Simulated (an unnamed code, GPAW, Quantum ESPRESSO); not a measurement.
# Bands by layer and vacuum level of monolayer ZrSeS

How far below the vacuum do the levels of monolayer ZrSeS lie, and where along the normal do they sit?

Main program and level: unnamed code, Quantum ESPRESSO 7.5 and GPAW 26.7.0; DFT, LDA, plane-wave PAW, default files, scalar-relativistic, in the first sound run; inputs show where later runs differ.

### 1. Starting point

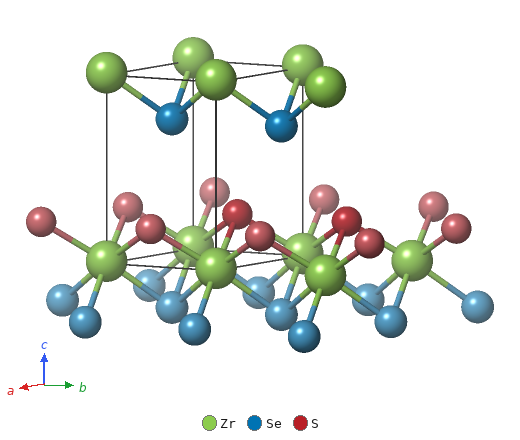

The cell as given, from a free direction (zirconium green, selenium blue, sulfur red). 1×2×1 cells are drawn. Some periodic images of atoms are drawn too.

Coordinates:

```cif
data_structure
_symmetry_space_group_name_H-M 'P 1'
_symmetry_Int_Tables_number 1
_cell_length_a 3.7500
_cell_length_b 3.7500
_cell_length_c 6.2348
_cell_angle_alpha 90.000
_cell_angle_beta 90.000
_cell_angle_gamma 120.000
_cell_volume 75.93
loop_
_atom_site_label
_atom_site_type_symbol
_atom_site_fract_x
_atom_site_fract_y
_atom_site_fract_z
_atom_site_occupancy
Zr1 Zr 0.00000 0.00000 0.01251 1
Se2 Se 0.66667 0.33333 0.75338 1
S3 S 0.33333 0.66667 0.23411 1
```

### 2. The crystal that the slab is cut from

The crystal itself, as given and without relaxation, is the reference for what the surface changes.

Contents of input.yaml:

```yaml
crystal:
  lattice:
    - [3.7500238339, 0.0, 0.0]
    - [-1.8750119169, 3.2476159049, 0.0]
    - [0.0, 0.0, 6.2348208942]
  atoms:
    - { symbol: Zr, position: [0.0, 0.0, 0.01250955] }
    - { symbol: Se, position: [0.6666666667, 0.3333333333, 0.75337843] }
    - { symbol: S, position: [0.3333333333, 0.6666666667, 0.23411203] }
kpoints:
  mp_grid: { grid: [12, 12, 6] }
scf:
  occupations: { method: fermi_dirac, width: 0.02 }
  n_extra_bands: 12
hamiltonian:
  xc: lda
  pseudopotentials: { kind: paw }
output:
  forces: true
  stress: true
  efg: { contact_densities: true }
  dos:
    projected: true
    de: 0.05
    e_range: [-30, 12]
    nscf_kmesh: { grid: [12, 12, 6] }
```

The run is started by

```sh
dft run input.yaml --threads 4 --pin off --max-ram 12288MiB --backend cpu --events-out ev --progress --plain --runs-dir out
```

Numbers of over 12 decimals in the logs are rounded to 6 here.

Output:

```text
scf.n_extra_bands = 12 over 17 filled bands (N_el = 34.0): the run solves 29 bands
Zr: output.efg is read without spin–orbit coupling, which moves field gradients at and beside such atoms by some per cent and up to a factor of two; PAW files take it under magnetization.noncollinear and magnetization.spin_orbit
Engine: dft, x86_64-unknown-linux-gnu
Pseudopotentials: kind: paw
Pseudopotential: Zr, paw, valence charge 12, recommended cutoff 420 eV (normal), Zr.paw
Pseudopotential: Se, paw, valence charge 16, recommended cutoff 420 eV (normal), Se.paw
Pseudopotential: S, paw, valence charge 6, recommended cutoff 420 eV (normal), S.paw
Functional definition: SPW92
  exchange = slater_x
  correlation = pw_c
Crystal: 3 atoms, lattice volume = 75.932 Å³
Basis set: ecut = 420 eV, 1521 PW (Γ)
Bands: 29, of which v1, the nominal top of the filled ones, is band 17 counted from 1 (16 counted from 0)
Symmetry: 6 space group operations
Space group: P3m1 (ITA 156), of the structure as read, at distance tolerance 4.2e-5 Å
k-points: 100 of 864 (time reversal used)
Non-local potential: Zr, projectors of the file, l = 0: 3, l = 1: 2, l = 2: 2, l = 3: 2
Non-local potential: Se, projectors of the file, l = 0: 2, l = 1: 2, l = 2: 3, l = 3: 1
Non-local potential: S, projectors of the file, l = 0: 2, l = 1: 2, l = 2: 2
PAW form: soft (Blöchl's): semilocal exchange-correlation on the pseudo side does not see the compensation charge
PAW frozen core: Zr, regenerated for the run's functional, and the local potential with it (the file was generated under x = pbe(κ = 0.804, μ = 0.219515), c = pbe(β = 0.066725))
PAW frozen core: Se, regenerated for the run's functional, and the local potential with it (the file was generated under x = pbe(κ = 0.804, μ = 0.219515), c = pbe(β = 0.066725))
PAW frozen core: S, regenerated for the run's functional, and the local potential with it (the file was generated under x = pbe(κ = 0.804, μ = 0.219515), c = pbe(β = 0.066725))
PAW one-centre angular grid: Zr, 590 points (default); XC on 64 Gauss nodes
PAW one-centre angular grid: Se, 590 points (default); XC on 64 Gauss nodes
PAW one-centre angular grid: S, 110 points (default); XC on 64 Gauss nodes
Initial density: superposition of atomic densities (neutral atoms: chi_scale 0, normalization atom), corrected by the library's trained network
Initial wavefunctions: pseudopotential atomic-orbital guess
Functional: x = slater, c = lda
SCF iter   1: F=—  HF=-10334.570840 eV  |F-HF|=—  |Δ(HF+E_count)|=         —  Δρ=5.82e-3  dr2=3.39e-2  ethr=1.77e-3  ⟨swp⟩=6.0  Hψ=13980  notcnv=0  defer=8
preconditioner: auto → Resta (q_TF=auto, 2.386 Å⁻¹)  ε∞=3.2  [insulator: Δε(μ)=0.564 eV  Ē_g=11.448 eV  σ=0.020 eV  W_gap=1.00  n_scr=22 (ndim 8)  ℏωp=17.0 eV  f_vac=0.070  D(μ)=0.00/eV (n_scr^D=0)  ε∞_Penn≈3.2]
SCF iter   2: F=—  HF=-10334.564286 eV  |F-HF|=—  |Δ(HF+E_count)|=   6.55e-3  Δρ=2.71e-3  dr2=2.93e-3  ethr=9.97e-5  ⟨swp⟩=2.0  Hψ=4288  notcnv=0  defer=612
SCF iter   3: F=—  HF=-10334.563890 eV  |F-HF|=—  |Δ(HF+E_count)|=   3.97e-4  Δρ=1.39e-3  dr2=8.85e-4  ethr=8.61e-6  ⟨swp⟩=1.2  Hψ=2344  notcnv=0  defer=612
SCF iter   4: F=—  HF=-10334.563820 eV  |F-HF|=—  |Δ(HF+E_count)|=   7.00e-5  Δρ=2.58e-4  dr2=1.14e-4  ethr=2.60e-6  ⟨swp⟩=2.2  Hψ=3261  notcnv=0  defer=612
SCF iter   5: F=—  HF=-10334.563803 eV  |F-HF|=—  |Δ(HF+E_count)|=   1.71e-5  Δρ=7.93e-5  dr2=6.82e-6  ethr=3.35e-7  ⟨swp⟩=2.8  Hψ=3639  notcnv=0  defer=612
SCF iter   6: F=—  HF=-10334.563805 eV  |F-HF|=—  |Δ(HF+E_count)|=   2.77e-6  Δρ=2.67e-5  dr2=5.22e-7  ethr=2.01e-8  ⟨swp⟩=2.8  Hψ=3848  notcnv=0  defer=612
SCF iter   7: F=-10334.563806 eV  HF=-10334.563806 eV  |F-HF|=2.48e-8  |Δ(HF+E_count)|=   3.70e-7  Δρ=6.27e-6  dr2=4.00e-8  ethr=2.94e-10  ⟨swp⟩=8.3  Hψ=13572  notcnv=0
SCF 1 converged in 7 iterations: F = -10334.563806 eV  dr2 = 4.00e-8
  greatest PAW one-centre occupation: 1.000 electrons in one spin orbital (limit 2), on the Se atom at site 1 (counted from 0), in its partial waves of l = 2
NSCF: frozen V_eff on 100 k-points
SCF converged after 7 iterations
Free energy (F): -10334.563806 eV
Harris-Foulkes:  -10334.563806 eV  (|F-HF|=2.48e-8)
Internal energy: -10334.563806 eV  (E = F + TS)
E sigma→0 (E₀):  -10334.563806 eV
Fermi energy:    7.426415 eV
--- Per-component energies (eV) ---
  E_band       = -564.025479
  E_kinetic    = 558.200240
  E_local      = -4029.894096  (includes V_loc(G=0)·N_el)
  E_nonlocal   = -477.850211
  E_hartree    = 1818.326290
  E_xc         = -360.443082
  E_vxc        = -376.942614  (∫ρ·V_xc dr)
  E_paw        = -5243.978339  (= ΣΔE_a)
  E_vpaw       = 125.803878  (= ΣTr[D̂ρ^β])
  E_aug_tail   = -0.000572  (compensation charges beyond the density's cutoff)
  E_ewald      = -2601.664997
  E_core_change = 2.740961  (= ΣΔE_core)
  E_smearing   = -0.000000  (= −TS)
  E_closure    = 0.000000  (closes the sum)
  Σ components = -10334.563806   (vs F -10334.563806, Δ=0.00e0)
--- Forces (eV/Å), atoms counted from 1 ---
  atom   1  Zr     0.00000000    -0.00000000     0.08369733
  atom   2  Se    -0.00000000     0.00000000     0.24664141
  atom   3  S      0.00000000    -0.00000000    -0.33037327
  max |Σ_I F_I| component: 3.45e-5 eV/Å
--- Stress (GPa, compression-positive) ---
       -4.960415      -0.000000      -0.000000
        0.000000      -4.960415       0.000000
        0.000000       0.000000      -3.310198
  P = ⅓ Tr σ = -4.4103 GPa (-44.103 kbar)
--- PAW observables at the nuclei: V_zz in 10²¹ V/m², potentials from the cell's mean, atoms counted from 1 ---
  atom   1  Zr V_zz =    -1.424568   η = 0.0000   by run symmetry: allowed
            electrostatic potential = -5920.396462 V   contact ρ = 488376.320548 e/Å³
  atom   2  Se V_zz =    -2.348587   η = 0.0000   by run symmetry: allowed
            electrostatic potential = -4710.042814 V   contact ρ = 261626.680235 e/Å³
  atom   3  S  V_zz =    +0.384800   η = 0.0000   by run symmetry: allowed
            electrostatic potential = -1634.088090 V   contact ρ = 19604.741370 e/Å³
--- Band table (eV; the first three rows and the last of 100) ---
  k-point 0: bands = [... 13 lower, 4.2459, 6.9189, 7.1349, 7.1349, 8.3134, 8.3134, 9.0029, 11.7298, ... 8 higher]
  k-point 1: bands = [... 13 lower, 4.2521, 6.5007, 7.1087, 7.1087, 8.3080, 8.3080, 9.1387, 11.7993, ... 8 higher]
  k-point 2: bands = [... 13 lower, 4.2648, 5.7179, 7.0572, 7.0572, 8.2971, 8.2971, 9.2833, 11.9436, ... 8 higher]
  k-point 99: bands = [... 13 lower, 3.8115, 5.0003, 5.1833, 5.2264, 8.9944, 9.4447, 9.6289, 11.9527, ... 8 higher]
```

Wall time 8 s (4 threads of Intel Xeon Platinum 8488C (Sapphire Rapids), shared host); peak memory 0.61 GiB; 26 s of CPU time.

Reading the cycles: dr2 is the Hartree energy of the density residual (eV), the measure of convergence; HF is the Harris–Foulkes estimate of the energy, which meets the free energy F at convergence.

Numbers from this step:

```yaml
free_energy: -10334.5638 eV
fermi_energy: 7.426 eV
symmetry_operations: 6
pressure: -4.410 GPa
gap_on_the_k_mesh: 0.5871 eV
zero_of_energy: valence-band maximum
share_of_occupied_states_in_no_projected_shell: 0.0058 of the occupied states in the window
```

The spectra weight each projected shell by its atomic cross section (Dirac–Hartree–Slater) and angular factor, for unpolarised light with the analyser at 60° from the beam. Broadening, on top of any smearing of the DOS itself: a Gaussian of 0.45 eV and a Lorentzian of 0.2 eV plus 0.05 times the binding energy (full widths), Fermi edge at 20 K. Curves are cut 10 eV under the photon energy, above any shell that the free atom's threshold puts out of reach, or at the lower edge of the window: 10.7 eV at 21.2 eV, 28.9 eV at 60 eV, 28.9 eV at 1486.7 eV, 28.9 eV at 5950 eV and 28.9 eV at 8047.8 eV. Dipole terms alone, which is rough above 3 keV; no background, satellites or final-state effects.

Share of each shell in the spectrum's area (%), by photon energy:

```csv
shell,21.2 eV,60 eV,1486.7 eV,5950 eV,8047.8 eV
Zr 4p,0.0,38.4,56.7,59.1,57.5
Zr 4d,47.3,8.1,6.8,1.8,1.3
Se 4s,0.0,5.9,9.0,16.8,19.7
Se 4p,34.1,6.4,13.8,11.2,10.4
S 3s,0.0,12.2,7.9,8.4,8.6
S 3p,18.4,28.3,5.1,1.5,1.1
```

Cross sections used, in Mb an electron:

```csv
shell,21.2 eV,60 eV,1486.7 eV,5950 eV,8047.8 eV
Zr 4p,-,0.21,0.0024,8.2e-5,3.5e-5
Zr 4d,5.5,0.081,5.6e-4,4.9e-6,1.5e-6
Se 4s,-,0.091,0.0011,6.6e-5,3.3e-5
Se 4p,2.0,0.044,6.9e-4,1.9e-5,7.5e-6
S 3s,-,0.19,9.8e-4,3.4e-5,1.5e-5
S 3p,1.1,0.18,2.5e-4,2.5e-6,8.4e-7
```

At this lattice the functional leaves a pressure of -4.4 GPa, which narrows the bands against the functional's own equilibrium.

(Part 1 of 9 ends here.)

[Logs are printed without paths, hosts, clocks, repeated set-up lines and the standing remarks that a program may print on its own settings, such as how far it seeks lower states.]

[Hosts, paths, dates, database ids (printed as entryN), source tags and the programs' standing remarks are cut or masked in the printed files.]

[Maps of the electrostatic potential energy from the unnamed code leave out the sawtooth potential of an applied field or a dipole correction, so their vacuum need not be flat; work functions include it.]
